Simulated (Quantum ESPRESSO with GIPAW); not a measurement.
# Chemical-shift anisotropy of ³¹P in P₂O₅

P₂O₅ (space group Pnma, No. 62). GIPAW with PBEsol, as programmed for Quantum ESPRESSO, gave the shielding tensors, after the atoms had been relaxed in the given cell. The plot shows what one of the P sites, P(1), would give in a powder that doesn't spin, from the shielding tensor alone; couplings to other nuclei are left out, and 4.2 ppm of broadening is added. No reference line is used, so all values count from the isotropic shift.

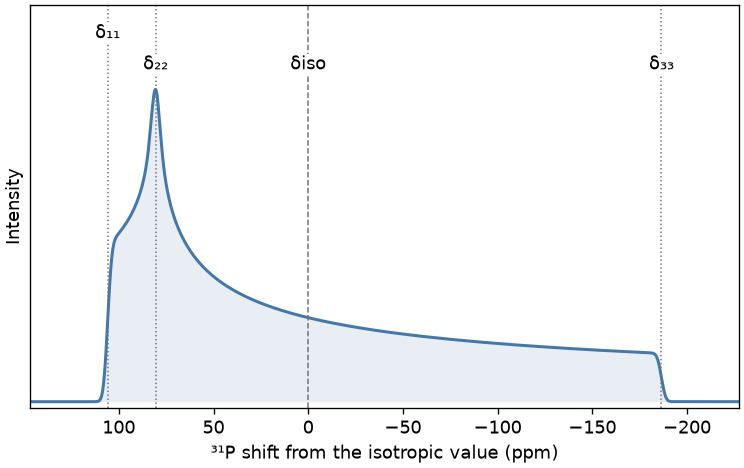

## Read from the plot

1. At which shifts do the tensor's principal values lie?
2. Where would the line stand under fast magic-angle spinning?
3. How large is the span?

## Answers

1. 105.9, 80.6 and −186.5 ppm: the two ends and the peak between them.
2. At zero, their mean.
3. 292.4 ppm.

P(1) has four O at 1.47 to 1.58 Å, three of them bridging. NMR of P₂O₅ has been measured on another structure (R3c).

Values given without a source come from calculations.

Wall times in the study that this comes from, which may hold more runs than are used here (PBEsol, P2O5, 28 atoms, k-mesh 2×4×3, cutoff 55 Ry), all on 4 MPI ranks of Arm Neoverse V2, shared host:

| program | run | wall time |
| --- | --- | --- |
| Quantum ESPRESSO | SCF | 3.4 min |
| Quantum ESPRESSO's gipaw.x | NMR shieldings | 23 min |

Each time is that of one step. Some steps read the files of earlier runs, which need not all be listed here.

[This study's Quantum ESPRESSO runs used a patched development version (8.0dev).]
